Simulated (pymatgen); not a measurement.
# RbMoPClO₅ seen with X-rays and with neutrons

RbMoPClO₅, tetragonal, space group P4/nmm (No. 129), with a = 6.574 Å and c = 7.638 Å (computed by DFT). The two patterns below are simulations from the same structure, for Cu Kα₁ radiation (1.5406 Å) and neutrons of 2.52 Å (without magnetic scattering). The axis d doesn’t depend on the wavelength, so lines of the same planes stand at the same place.

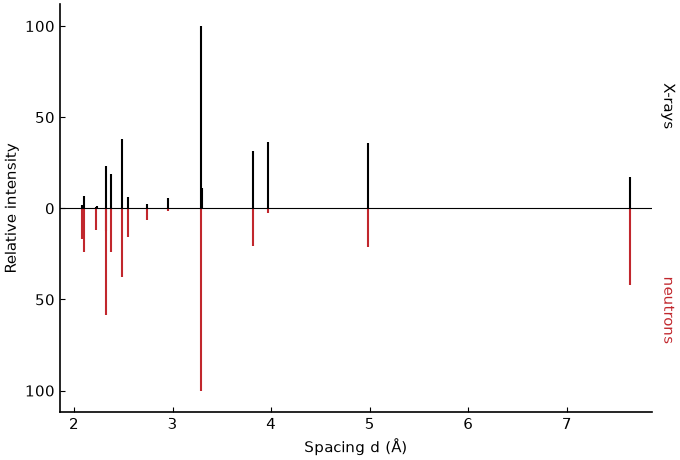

(200), at d = 3.287 Å, is the strongest line with both in the range shown. (001) goes from 17 % with X-rays to 42 % with neutrons. (111) goes from 36 % with X-rays to 3 % with neutrons. X-rays scatter from electrons, so Mo with 42 of them outweighs O with 8, and the atoms' scattering falls off towards small d. Neutrons scatter from nuclei, without such a fall-off, and with scattering lengths that have nothing to do with the number of electrons: 6.7 fm for Mo, 7.1 fm for Rb, 9.6 fm for Cl, 5.1 fm for P and 5.8 fm for O. Both patterns are scaled to their strongest line in the range shown; lines under about 0.5 % are missing.

Measured cost of the runs behind these results (pymatgen, RbMoPClO5), all on 1 thread of Arm Neoverse V2, shared host:

| run | wall time |
| --- | --- |
| X-ray powder pattern | 1.2 s |
| neutron powder pattern | 1.3 s |
